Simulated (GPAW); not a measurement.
# CsI: electron bands

CsI (space group Fm3̄m, No. 225), with a = 7.810 Å. These bands were computed with LDA in GPAW (a plane-wave cutoff of 450 eV). Dots are the computed points. Zero is the top of the valence band.

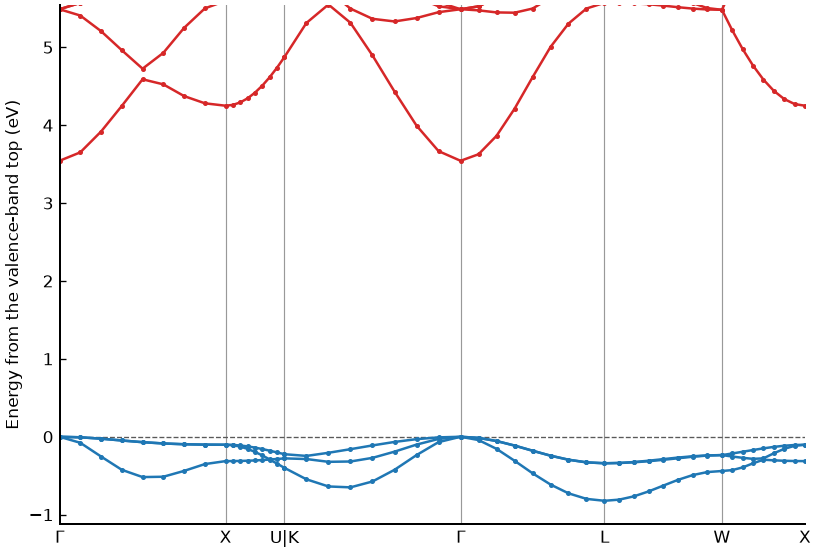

**Where on the path does the valence band peak?** At Γ.

**Where is the bottom of the conduction band?** At Γ.

**Is the gap on this path direct, and how large is it?** Direct, 3.54 eV.

Gaps from LDA tend to fall short of measured ones, often by a third or more. No spin–orbit coupling is included, which for I changes the bands noticeably. CsI normally takes another structure (Pm3̄m).

Wall times in the study that this comes from, which may hold more runs than are used here (GPAW, LDA, CsI, 2 atoms, cutoff 450 eV), all on 4 MPI ranks of Arm Neoverse V2, shared host:

| run | k-mesh | wall time |
| --- | --- | --- |
| SCF | 6×6×6 | 5.4 s |
| bands | – | 9.9 s |

Each time is that of one step. Some steps read the files of earlier runs, which need not all be listed here.
